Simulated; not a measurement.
# SiGeO4: a trial structure relaxed, part 2 of 2

Where does this trial cell of SiGeO4 go when cell and atoms are let free?

DFT PBE, scalar-relativistic, plane waves, PAW. Earlier steps stand in the parts before.

## Step 3: Rough relaxation on the coarse mesh

input.yaml

```yaml
crystal:
  lattice:
    - [6.61098954, 0.0, 0.0]
    - [0.0, 6.61098954, 0.0]
    - [0.0, 0.0, 6.61098954]
  atoms:
    - { symbol: Si, position: [0.5, 0.0, 0.0] }
    - { symbol: Si, position: [0.0, 0.0, 0.5] }
    - { symbol: Si, position: [0.0, 0.5, 0.0] }
    - { symbol: Ge, position: [0.0, 0.5, 0.5] }
    - { symbol: Ge, position: [0.5, 0.5, 0.0] }
    - { symbol: Ge, position: [0.5, 0.0, 0.5] }
    - { symbol: O, position: [0.5, 0.28376176, 0.0] }
    - { symbol: O, position: [0.5, 0.71623824, 0.0] }
    - { symbol: O, position: [0.5, 0.0, 0.81007958] }
    - { symbol: O, position: [0.5, 0.0, 0.18992042] }
    - { symbol: O, position: [0.0, 0.18992042, 0.5] }
    - { symbol: O, position: [0.0, 0.81007958, 0.5] }
    - { symbol: O, position: [0.71623824, 0.0, 0.5] }
    - { symbol: O, position: [0.28376176, 0.0, 0.5] }
    - { symbol: O, position: [0.0, 0.5, 0.71623824] }
    - { symbol: O, position: [0.0, 0.5, 0.28376176] }
    - { symbol: O, position: [0.81007958, 0.5, 0.0] }
    - { symbol: O, position: [0.18992042, 0.5, 0.0] }
basis:
  ecutwfc: 420
kpoints:
  mp_grid: { grid: [4, 4, 4] }
hamiltonian:
  xc: pbe
scf:
  occupations: { method: gaussian, width: 0.1 }
  lower_state_search: "off"
output:
  forces: true
  stress: true
  eigenvalues: true
relax:
  adjacent_minimum: "off"
  f_tol: 0.04
  max_steps: 70
  cell: { stress_tol: 0.4 }
```

Launch:

```console
dft run input.yaml --threads 1 --pin off --max-ram 2560MiB --backend cpu --events-out ev --progress --plain --runs-dir out
```

The log of the run:

```text
Warning: RAYON_NUM_THREADS=1 ignored (pool sized by the plan → 1); use --threads N
Engine: dft, x86_64-unknown-linux-gnu
Pseudopotentials: kind: paw
Pseudopotential: Si, paw, valence charge 4, recommended cutoff 420 eV (normal), Si.paw
Pseudopotential: Ge, paw, valence charge 14, recommended cutoff 420 eV (normal), Ge.paw
Pseudopotential: O, paw, valence charge 6, recommended cutoff 420 eV (normal), O.paw
Functional definition: PBE
  parameter kappa = 0.804
  parameter beta = 0.06672455060314922
  exchange = pbe_x(kappa = kappa, mu = beta*pi^2/3)
  correlation = pbe_c(beta = beta)
Crystal: 18 atoms, lattice volume = 288.935 Å³
Basis set: ecut = 420 eV, 5695 PW (Γ), exchange–correlation on 90×90×90 points (8 copies of the dense FFT grid, shifted against one another)
Bands: 81, of which v1, the nominal top of the filled ones, is band 63 counted from 1 (62 counted from 0)
Symmetry: 24 space group operations
Space group: Pm-3 (ITA 200), of the structure as read, at distance tolerance 6.6e-5 Å
k-points: 11 of 64
Non-local potential: Si, projectors of the file, l = 0: 2, l = 1: 2, l = 2: 2
Non-local potential: Ge, projectors of the file, l = 0: 2, l = 1: 2, l = 2: 3, l = 3: 1
Non-local potential: O, projectors of the file, l = 0: 2, l = 1: 2, l = 2: 1
PAW form: soft (Blöchl's): semilocal exchange-correlation on the pseudo side does not see the compensation charge
PAW one-centre angular grid: Si, 110 points (default); XC on 64 Gauss nodes
PAW one-centre angular grid: Ge, 590 points (default); XC on 64 Gauss nodes
PAW one-centre angular grid: O, 110 points (default); XC on 64 Gauss nodes
Initial density: superposition of atomic densities (neutral atoms: chi_scale 0, normalization atom), corrected by the library's trained network
Initial wavefunctions: pseudopotential atomic-orbital guess
Functional: x = pbe(κ = 0.804, μ = 0.2195149727645171), c = pbe(β = 0.06672455060314922)
SCF iter   1: F=—  HF=-21558.215286 eV  |F-HF|=—  |Δ(HF+E_count)|=         —  Δρ=8.17e-3  dr2=1.80e-1  ethr=1.77e-3  ⟨swp⟩=6.2  Hψ=4169  notcnv=0  defer=22
preconditioner: auto → Resta (q_TF=auto, 2.376 Å⁻¹)  ε∞=2.7  [insulator: Δε(μ)=3.092 eV  Ē_g=18.700 eV  σ=0.100 eV  W_gap=1.00  n_scr=80 (ndim 8)  ℏωp=24.5 eV  f_vac=0.336  D(μ)=0.00/eV (n_scr^D=0)  ε∞_Penn≈2.7]
SCF iter   2: F=—  HF=-21558.224483 eV  |F-HF|=—  |Δ(HF+E_count)|=   9.20e-3  Δρ=4.00e-3  dr2=6.33e-2  ethr=1.43e-4  ⟨swp⟩=2.8  Hψ=1506  notcnv=0  defer=81
SCF iter   3: F=—  HF=-21558.248440 eV  |F-HF|=—  |Δ(HF+E_count)|=   2.40e-2  Δρ=2.91e-3  dr2=2.66e-2  ethr=5.03e-5  ⟨swp⟩=2.0  Hψ=1216  notcnv=0  defer=81
SCF iter   4: F=—  HF=-21558.252692 eV  |F-HF|=—  |Δ(HF+E_count)|=   4.25e-3  Δρ=6.80e-4  dr2=2.23e-3  ethr=2.11e-5  ⟨swp⟩=2.0  Hψ=1225  notcnv=0  defer=81
SCF iter   5: F=—  HF=-21558.256523 eV  |F-HF|=—  |Δ(HF+E_count)|=   3.83e-3  Δρ=3.70e-4  dr2=3.24e-4  ethr=1.77e-6  ⟨swp⟩=2.0  Hψ=1240  notcnv=0  defer=81
SCF iter   6: F=—  HF=-21558.256513 eV  |F-HF|=—  |Δ(HF+E_count)|=   1.00e-5  Δρ=1.01e-4  dr2=2.53e-5  ethr=2.57e-7  ⟨swp⟩=2.0  Hψ=1469  notcnv=0  defer=81
SCF iter   7: F=—  HF=-21558.256178 eV  |F-HF|=—  |Δ(HF+E_count)|=   3.36e-4  Δρ=2.70e-5  dr2=1.45e-6  ethr=2.00e-8  ⟨swp⟩=2.1  Hψ=1583  notcnv=0  defer=115
SCF iter   8: F=—  HF=-21558.256175 eV  |F-HF|=—  |Δ(HF+E_count)|=   2.23e-6  Δρ=8.57e-6  dr2=2.06e-7  ethr=1.15e-9  ⟨swp⟩=2.0  Hψ=1442  notcnv=0  defer=115
SCF iter   9: F=-21558.256175 eV  HF=-21558.256175 eV  |F-HF|=3.17e-8  |Δ(HF+E_count)|=   2.48e-7  Δρ=2.91e-6  dr2=1.73e-8  ethr=7.94e-11  ⟨swp⟩=11.9  Hψ=4467  notcnv=0
SCF 1 converged in 9 iterations: F = -21558.256175 eV  dr2 = 1.73e-8
relax step   1: F+E_penalty+E_count = -21558.25617502 eV  Δ(F+E_penalty+E_count) = +0.000e0 eV  max|allowed force component| = 3.406e1 eV/Å  Δτ_max = 0.0000 Å  P = +82.040 GPa  Ω = 288.935 Å³  (9 SCF iters, dr2 threshold 1.00e-7 eV, accepted)
[... from here on, the SCF cycles and remarks between the steps are left out ...]
relax step   2: F+E_penalty+E_count = -21586.07503478 eV  Δ(F+E_penalty+E_count) = -2.782e1 eV  max|allowed force component| = 1.140e1 eV/Å  Δτ_max = 0.0849 Å  P = +21.815 GPa  Ω = 333.627 Å³  energy of the carried Pulay correction = -1.191e-1 eV  (8 SCF iters, dr2 threshold 1.80e-6 eV, accepted)
relax step   3: F+E_penalty+E_count = -21592.86137073 eV  Δ(F+E_penalty+E_count) = -6.786e0 eV  max|allowed force component| = 3.843e0 eV/Å  Δτ_max = 0.1571 Å  P = +15.342 GPa  Ω = 301.994 Å³  energy of the carried Pulay correction = -3.665e-2 eV  (9 SCF iters, dr2 threshold 1.80e-6 eV, accepted)
relax step   4: F+E_penalty+E_count = -21594.45117644 eV  Δ(F+E_penalty+E_count) = -1.590e0 eV  max|allowed force component| = 2.677e0 eV/Å  Δτ_max = 0.0469 Å  P = +6.954 GPa  Ω = 311.683 Å³  energy of the carried Pulay correction = -6.282e-2 eV  (8 SCF iters, dr2 threshold 1.80e-6 eV, accepted)
relax step   5: F+E_penalty+E_count = -21595.11930273 eV  Δ(F+E_penalty+E_count) = -6.681e-1 eV  max|allowed force component| = 8.837e-1 eV/Å  Δτ_max = 0.0872 Å  P = -1.898 GPa  Ω = 326.415 Å³  energy of the carried Pulay correction = -1.010e-1 eV  (8 SCF iters, dr2 threshold 1.80e-6 eV, accepted)
relax step   6: F+E_penalty+E_count = -21595.22861441 eV  Δ(F+E_penalty+E_count) = -1.093e-1 eV  max|allowed force component| = 4.774e-2 eV/Å  Δτ_max = 0.0148 Å  P = +0.142 GPa  Ω = 321.656 Å³  energy of the carried Pulay correction = -8.889e-2 eV  (7 SCF iters, dr2 threshold 1.80e-6 eV, accepted)
relax step   7: F+E_penalty+E_count = -21595.22813031 eV  Δ(F+E_penalty+E_count) = +4.841e-4 eV  max|allowed force component| = 6.483e-4 eV/Å  Δτ_max = 0.0008 Å  P = +0.002 GPa  Ω = 321.966 Å³  energy of the carried Pulay correction = -8.969e-2 eV  (6 SCF iters, dr2 threshold 1.42e-7 eV, accepted)
relax step   8: F+E_penalty+E_count = -21595.40392575 eV  Δ(F+E_penalty+E_count) = -1.758e-1 eV  max|allowed force component| = 4.475e-3 eV/Å  Δτ_max = 0.0000 Å  P = +0.890 GPa  Ω = 321.966 Å³  stress off target by 8.90e-1 GPa  SCF on the basis re-selected at this cell (its energy is not comparable with the rows above)  (8 SCF iters)
relax step   9: F+E_penalty+E_count = -21595.40389503 eV  Δ(F+E_penalty+E_count) = +3.072e-5 eV  max|allowed force component| = 8.030e-3 eV/Å  Δτ_max = 0.0003 Å  P = +0.034 GPa  Ω = 324.172 Å³  energy of the carried Pulay correction = -6.338e-3 eV  (6 SCF iters, dr2 threshold 1.80e-6 eV, accepted)
relax step  10: F+E_penalty+E_count = -21595.41035933 eV  Δ(F+E_penalty+E_count) = -6.464e-3 eV  max|allowed force component| = 8.169e-3 eV/Å  Δτ_max = 0.0000 Å  P = +0.042 GPa  Ω = 324.172 Å³  stress off target by 4.15e-2 GPa  SCF on the basis re-selected at this cell (its energy is not comparable with the rows above)  (6 SCF iters)
basis re-selected at this cell: Δ(F+E_penalty+E_count) = -6.464e-3 eV, ΔP = +0.008 GPa vs the last step (what re-selecting the basis moved, of the pressure what is left beyond the Pulay correction that the steps carried, after the strain that the cell walked since its last selection, with what the two solves' SCF thresholds leave and, on support functions, any second-order correction that the steps lacked; it is no measure of the basis error at this ecutwfc). This SCF's stress stands 4.15e-2 GPa from its target on what of the cell is left free (relax.cell.stress_tol is 4.00e-1 GPa) and its largest allowed force component is 8.17e-3 eV/Å (relax.f_tol is 4.00e-2 eV/Å): within both
SCF converged after 6 iterations
Free energy (F): -21595.410359 eV
Harris-Foulkes:  -21595.410359 eV  (|F-HF|=2.37e-8)
Internal energy: -21595.410346 eV  (E = F + TS)
E sigma→0 (E₀):  -21595.410353 eV
Entropy (-TS):   -0.000013 eV (-0.001 meV/atom)
Fermi energy:    2.464204 eV
--- Per-component energies (eV) ---
  E_band       = -1192.136375
  E_kinetic    = 2581.878171
  E_local      = -17903.856356  (includes V_loc(G=0)·N_el)
  E_nonlocal   = 1925.535722
  E_hartree    = 7537.582717
  E_xc         = -1267.455932
  E_vxc        = -1452.018066  (∫ρ·V_xc dr)
  E_paw        = -9523.836049  (= ΣΔE_a)
  E_vpaw       = -1418.863406  (= ΣTr[D̂ρ^β])
  E_aug_tail   = 0.030381  (compensation charges beyond the density's cutoff)
  E_ewald      = -4945.288999
  E_smearing   = -0.000013  (= −TS)
  E_closure    = -0.000000  (closes the sum)
  Σ components = -21595.410359   (vs F -21595.410359, Δ=0.00e0)
--- Forces (eV/Å), atoms counted from 1 ---
  atom   1  Si    -0.00000000     0.00000000    -0.00000000
  atom   2  Si    -0.00000000     0.00000000     0.00000000
  atom   3  Si    -0.00000000     0.00000000    -0.00000000
  atom   4  Ge    -0.00000000    -0.00000000     0.00000000
  atom   5  Ge    -0.00000000    -0.00000000     0.00000000
  atom   6  Ge     0.00000000     0.00000000    -0.00000000
  atom   7  O     -0.00000000     0.00591363     0.00000000
  atom   8  O      0.00000000    -0.00591363    -0.00000000
  atom   9  O      0.00000000     0.00000000    -0.00816878
  atom  10  O     -0.00000000    -0.00000000     0.00816878
  atom  11  O     -0.00000000     0.00816878     0.00000000
  atom  12  O      0.00000000    -0.00816878    -0.00000000
  atom  13  O     -0.00591363     0.00000000     0.00000000
  atom  14  O      0.00591363    -0.00000000    -0.00000000
  atom  15  O     -0.00000000    -0.00000000    -0.00591363
  atom  16  O      0.00000000     0.00000000     0.00591363
  atom  17  O     -0.00816878    -0.00000000    -0.00000000
  atom  18  O      0.00816878     0.00000000     0.00000000
  max |Σ_I F_I| component: 1.38e-17 eV/Å
--- Stress (GPa, compression-positive) ---
        0.041529       0.000000      -0.000000
        0.000000       0.041529       0.000000
       -0.000000       0.000000       0.041529
  P = ⅓ Tr σ = 0.0415 GPa (0.415 kbar)
--- Band table (eV; the first three rows and the last of 11) ---
  k-point 0: bands = ["-23.0058", "-22.9993", "-22.9993", "-22.9271", "-22.9271", "-22.9121", "-22.7354", "-22.7354", "-22.7354", "-22.7346", "-22.7346", "-22.7346", "-22.4838", "-22.4838", "-22.4838", "-17.8078", "-17.1454", "-17.1454", "-16.0819", "-16.0819", "-16.0819", "-16.0761", "-16.0761", "-16.0761", "-15.4385", "-15.4385", "-14.1010", "-9.0752", "-7.0785", "-7.0785", "-4.8009", "-4.8009", "-4.8009", "-4.7230", "-4.7230", "-4.7230", "-3.1271", "-3.1271", "-1.6070", "-1.6070", "-1.6070", "-1.6004", "-1.6004", "-1.6004", "-1.2027", "-1.2027", "-1.2027", "-0.9493", "-0.9493", "-0.9493", "-0.3809", "0.6392", "0.6392", "0.6392", "1.0631", "1.0631", "1.0631", "1.1508", "1.1508", "1.1508", "1.7538", "1.7538", "1.7538", "2.6855", "5.4311", "5.4311", "6.0144", "6.2471", "6.2471", "6.2471", "7.0814", "7.0814", "7.0814", "7.5661", "7.9508", "7.9508", "10.5780", "10.5780", "10.5780", "11.7208", "11.7208"]
[... 3 lines left out ...]
--- Relaxed structure (8 steps of the walk, 8 accepted, 2 SCFs on fresh bases) ---
  F+E_penalty+E_count = -21595.41035933 eV   max|allowed force component| = 8.169e-3 eV/Å   (the final SCF, on the basis selected at the relaxed cell)
  cell:  # Å, volume = 324.1724 Å³
    - [6.869503633993377, 1.717287533745285e-32, 1.925929944387236e-34]
    - [1.5632131381943063e-32, 6.869503633993377, 0.0]
    - [-6.419766481290786e-35, 0.0, 6.869503633993377]
  atoms:
    - { symbol: Si, position: [0.5, -5.831110508346547e-20, -3.2126396984543332e-34] }
    - { symbol: Si, position: [-8.746665762519719e-20, -5.831110508346781e-20, 0.5] }
    - { symbol: Si, position: [-8.746665762519455e-20, 0.5, -4.766359653374313e-34] }
    - { symbol: Ge, position: [-8.746665762519844e-20, 0.5, 0.5] }
    - { symbol: Ge, position: [0.5, 0.5, -1.6589197435343532e-34] }
    - { symbol: Ge, position: [0.5, -5.831110508346673e-20, 0.5] }
    - { symbol: O, position: [0.5, 0.24219982403240117, -1.683196617829978e-34] }
    - { symbol: O, position: [0.5, 0.7578001759675991, -1.683196617829978e-34] }
    - { symbol: O, position: [0.5, -5.831110508346555e-20, 0.7578217686304967] }
    - { symbol: O, position: [0.5, -5.831110508346549e-20, 0.24217823136950342] }
    - { symbol: O, position: [-8.746665762519747e-20, 0.24217823136950342, 0.5] }
    - { symbol: O, position: [-8.746665762519889e-20, 0.7578217686304967, 0.5] }
    - { symbol: O, position: [0.7578001759675991, -5.831110508346704e-20, 0.5] }
    - { symbol: O, position: [0.24219982403240117, -5.831110508346767e-20, 0.5] }
    - { symbol: O, position: [-8.746665762519697e-20, 0.5, 0.757800175967599] }
    - { symbol: O, position: [-8.746665762519718e-20, 0.5, 0.24219982403240117] }
    - { symbol: O, position: [0.7578217686304967, 0.5, 3.7548232243899506e-34] }
    - { symbol: O, position: [0.24217823136950342, 0.5, -1.6831966178299782e-34] }
```

Wall time 4.7 min (1 thread of Intel Xeon Platinum 8259CL at 2.50GHz (Skylake/Cascade Lake), shared host); peak memory 0.71 GiB.

Step by step:

```
step  energy from step 1 (eV/cell)  largest force component (eV/Å)  pressure (GPa)  volume (Å³)
   1                        0.0000                         34.0640           82.04       288.93
   2                      -27.8189                         11.4036           21.82       333.63
   3                      -34.6052                          3.8434           15.34       301.99
   4                      -36.1950                          2.6770            6.95       311.68
   5                      -36.8631                          0.8837           -1.90       326.41
   6                      -36.9724                          0.0477            0.14       321.66
   7                      -36.9720                          0.0006            0.00       321.97
   8                      -37.1478                          0.0045            0.89       321.97
   9                      -37.1477                          0.0080            0.03       324.17
  10                      -37.1542                          0.0082            0.04       324.17
```

Step 1 is the start. Steps 8, 10 each repeat the geometry before them on a plane-wave basis chosen anew, so the energy can jump there without any move.

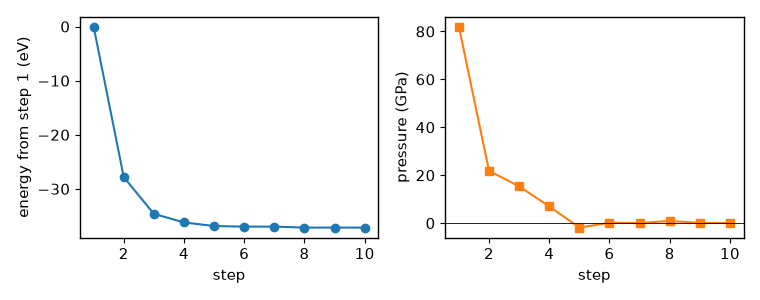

Energy and pressure along the relaxation.

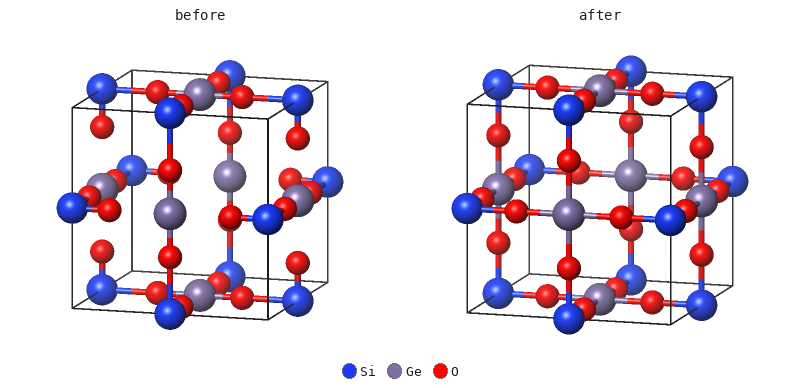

The structure before (left) and after (right) the relaxation, drawn at the same scale.

|  | before | after | change |
| --- | --- | --- | --- |
| a (Å) | 6.611 | 6.870 | +3.9 % |
| b (Å) | 6.611 | 6.870 | +3.9 % |
| c (Å) | 6.611 | 6.870 | +3.9 % |
| volume (Å³/atom) | 16.05 | 18.01 | +12.2 % |
| shortest distance (Å) | 1.256 | 1.664 | +32.5 % |
| space group (0.01 Å) | Pm-3 | Pm-3m | changed |

## Step 4: Final relaxation

The end of the coarse run is made exact in the group found at a tolerance of 0.06 Å and reduced to its primitive cell.

input.yaml

```yaml
crystal:
  lattice:
    - [6.869503634, 0.0, 0.0]
    - [0.0, 6.869503634, 0.0]
    - [0.0, 0.0, 6.869503634]
  atoms:
    - { symbol: Si, position: [0.5, 0.0, 0.0] }
    - { symbol: Si, position: [0.0, 0.0, 0.5] }
    - { symbol: Si, position: [0.0, 0.5, 0.0] }
    - { symbol: Ge, position: [0.0, 0.5, 0.5] }
    - { symbol: Ge, position: [0.5, 0.5, 0.0] }
    - { symbol: Ge, position: [0.5, 0.0, 0.5] }
    - { symbol: O, position: [0.5, 0.242199824, 0.0] }
    - { symbol: O, position: [0.5, 0.757800176, 0.0] }
    - { symbol: O, position: [0.5, 0.0, 0.757800176] }
    - { symbol: O, position: [0.5, 0.0, 0.242199824] }
    - { symbol: O, position: [0.0, 0.242199824, 0.5] }
    - { symbol: O, position: [0.0, 0.757800176, 0.5] }
    - { symbol: O, position: [0.757800176, 0.0, 0.5] }
    - { symbol: O, position: [0.242199824, 0.0, 0.5] }
    - { symbol: O, position: [0.0, 0.5, 0.757800176] }
    - { symbol: O, position: [0.0, 0.5, 0.242199824] }
    - { symbol: O, position: [0.757800176, 0.5, 0.0] }
    - { symbol: O, position: [0.242199824, 0.5, 0.0] }
basis:
  ecutwfc: 420
kpoints:
  mp_grid: { grid: [6, 6, 6] }
hamiltonian:
  xc: pbe
scf:
  occupations: { method: gaussian, width: 0.02 }
output:
  forces: true
  stress: true
  eigenvalues: true
  write_density: true
  write_potential: true
  elf: true
  volumetric_format: npy
relax:
  adjacent_minimum: "off"
  f_tol: 0.01
  max_steps: 80
  cell: { stress_tol: 0.05 }
```

Launch:

```console
dft run input.yaml --threads 1 --pin off --max-ram 2560MiB --backend cpu --events-out ev --progress --plain --runs-dir out
```

The log of the run (excerpt; [...] marks lines left out):

```text
Warning: RAYON_NUM_THREADS=1 ignored (pool sized by the plan → 1); use --threads N
[...]
[... 5 set-up lines as earlier in the session ...]
[...]
Crystal: 18 atoms, lattice volume = 324.172 Å³
Basis set: ecut = 420 eV, 6355 PW (Γ), exchange–correlation on 96×96×96 points (8 copies of the dense FFT grid, shifted against one another)
Bands: 81, of which v1, the nominal top of the filled ones, is band 63 counted from 1 (62 counted from 0)
Symmetry: 48 space group operations
Space group: Pm-3m (ITA 221), of the structure as read, at distance tolerance 6.9e-5 Å
k-points: 20 of 216
[...]
SCF iter   1: F=—  HF=-21595.384988 eV  |F-HF|=—  |Δ(HF+E_count)|=         —  Δρ=4.29e-3  dr2=3.76e-2  ethr=1.77e-3  ⟨swp⟩=6.1  Hψ=6968  notcnv=0  defer=81
[...]
WARN: The input density's exchange-correlation potential varies sharply where the density is thin. Do not read a vacuum level from v_tot or v_xc, or from such a field of the output density. On a cell that repeats whose density bears no net charge and no dipole along the vacuum's axis use [...]
  F+E_penalty+E_count = -21595.41017974 eV   max|allowed force component| = 2.356e-3 eV/Å   (the final SCF, on the basis selected at the relaxed cell)
  cell:  # Å, volume = 324.1724 Å³
    - [6.869503634, 0.0, 0.0]
    - [0.0, 6.869503634, 0.0]
    - [0.0, 0.0, 6.869503634]
  atoms:
    - { symbol: Si, position: [0.5, 0.0, 0.0] }
    - { symbol: Si, position: [0.0, 0.0, 0.5] }
    - { symbol: Si, position: [0.0, 0.5, 0.0] }
    - { symbol: Ge, position: [0.0, 0.5, 0.5] }
    - { symbol: Ge, position: [0.5, 0.5, 0.0] }
    - { symbol: Ge, position: [0.5, 0.0, 0.5] }
    - { symbol: O, position: [0.5, 0.242199824, 0.0] }
    - { symbol: O, position: [0.5, 0.757800176, 0.0] }
    - { symbol: O, position: [0.5, 0.0, 0.757800176] }
    - { symbol: O, position: [0.5, 0.0, 0.242199824] }
    - { symbol: O, position: [0.0, 0.242199824, 0.5] }
    - { symbol: O, position: [0.0, 0.757800176, 0.5] }
    - { symbol: O, position: [0.757800176, 0.0, 0.5] }
    - { symbol: O, position: [0.242199824, 0.0, 0.5] }
    - { symbol: O, position: [0.0, 0.5, 0.757800176] }
    - { symbol: O, position: [0.0, 0.5, 0.242199824] }
    - { symbol: O, position: [0.757800176, 0.5, 0.0] }
    - { symbol: O, position: [0.242199824, 0.5, 0.0] }
```

It took 92 s on 1 thread of Intel Xeon Platinum 8259CL at 2.50GHz (Skylake/Cascade Lake), shared host; peak memory 0.82 GiB.

The steps of the relaxation:

| step | energy from step 1 (eV/cell) | largest force component (eV/Å) | pressure (GPa) | volume (Å³) |
| --- | --- | --- | --- | --- |
| 1 | 0.0000 | 0.0024 | 0.04 | 324.17 |
| 2 | 0.0000 | 0.0024 | 0.04 | 324.17 |

Step 1 is the start. Step 2 repeats the geometry before it on a plane-wave basis chosen anew for that cell, so its energy need not be comparable with the rows above.

|  | before | after | change |
| --- | --- | --- | --- |
| a (Å) | 6.870 | 6.870 | 0.0 % |
| b (Å) | 6.870 | 6.870 | 0.0 % |
| c (Å) | 6.870 | 6.870 | 0.0 % |
| volume (Å³/atom) | 18.01 | 18.01 | 0.0 % |
| shortest distance (Å) | 1.664 | 1.664 | 0.0 % |
| space group (0.01 Å) | Pm-3m | Pm-3m | same |

Forces and stress were held to the start's 48 operations: a distortion of lower symmetry was not tested.

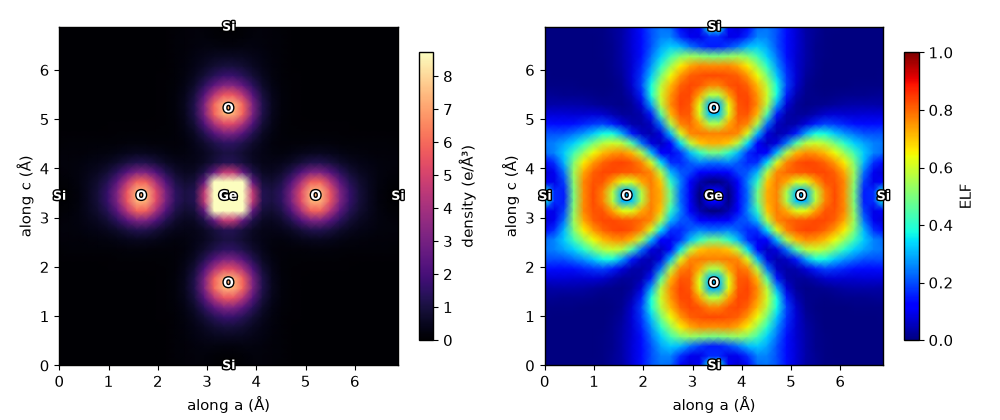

Density (left) and ELF (right) in a lattice plane of the grid's cell (edges 6.87 and 6.87 Å, at 0.000 of the third edge), which holds Si and Ge and O. Only atoms in the plane are labelled; the density scale stops at 8.72 e/Å³. Both are smooth fields of the valence electrons: close to the nuclei they are not physical.

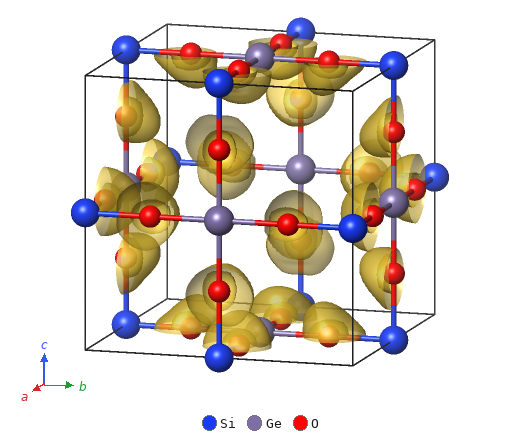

Surface of ELF = 0.77, drawn in one cell.

Outside the cores ELF peaks at 0.84 beside O, off the lines to its neighbours, 0.6 Å from O; 0.83 on the O–Si line, 0.7 Å from O.

## Step 5: What came out

What follows sums up all 2 parts. Changes of volume or cell count from the first structure of part 1.

| quantity | value |
| --- | --- |
| symmetry at the end (tolerance 0.02 Å) | space group Pm-3m (No. 221) |
| conventional cell | a = 6.870 Å, b = 6.870 Å, c = 6.870 Å, α = 90.00°, β = 90.00°, γ = 90.00° |
| volume | 18.01 Å³/atom |
| energy over the elements (uncorrected; H, N, O, F and Cl as molecules) | -1.30 eV/atom |
| gap on the mesh | 0.45 eV |

What this shows: The symmetry goes from space group Pm-3 (No. 200) to space group Pm-3m (No. 221), and the volume per atom grows by 12.2 % from the first guess. A negative formation energy is needed for stability but isn't enough; other structures and compounds were not set against it here. No finished test with a distortion of lower symmetry is shown, so the end may be a saddle point. Where forces pass 15 eV/Å atoms stand far too close, the PAW spheres overlap strongly and those numbers are rough.
